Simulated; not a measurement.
# Effective band structure of TaSi₂

TaSi₂, hexagonal, space group P6₂22 (No. 180), with a = 4.780 Å and c = 6.564 Å. Its primitive cell is three times as large as that of a simpler lattice with three atoms a cell, if the elements that take turns on its sites are counted as one. The map shows how much of each wave vector k of the small cell the states hold. For this picture levels are drawn 120 meV wide (full width at half height); dark means much weight. Computed with PBE (a plane-wave cutoff of 420 eV and 12 × 12 × 6 k-points). Zero is the Fermi level. Labels are those of the small cell's zone, taken as ideal.

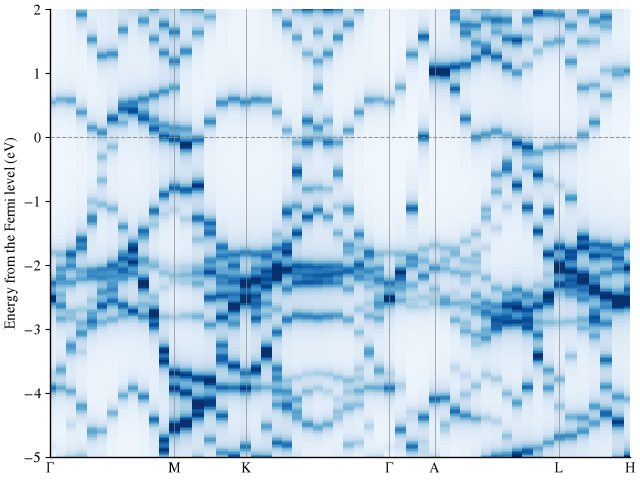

Between −5.0 eV and the Fermi level, 2 % of the weight lies in levels that hold at least 0.8 of a state (levels at one energy counted together), and 65 % in levels under half. Levels that share a state thus hold most of the filled weight in this range. Deeper bands aren't counted, and may be mixed less or more.

Spin–orbit coupling is left out; with Ta it would split and shift some states.

Run time: 23 s on 4 threads of Intel Xeon Platinum 8488C (Sapphire Rapids), shared host (SCF, states at listed k-points, bands and DOS, PBE, TaSi2, 9 atoms, k-mesh 12×12×6, cutoff 420 eV, dense mesh 12×12×8).
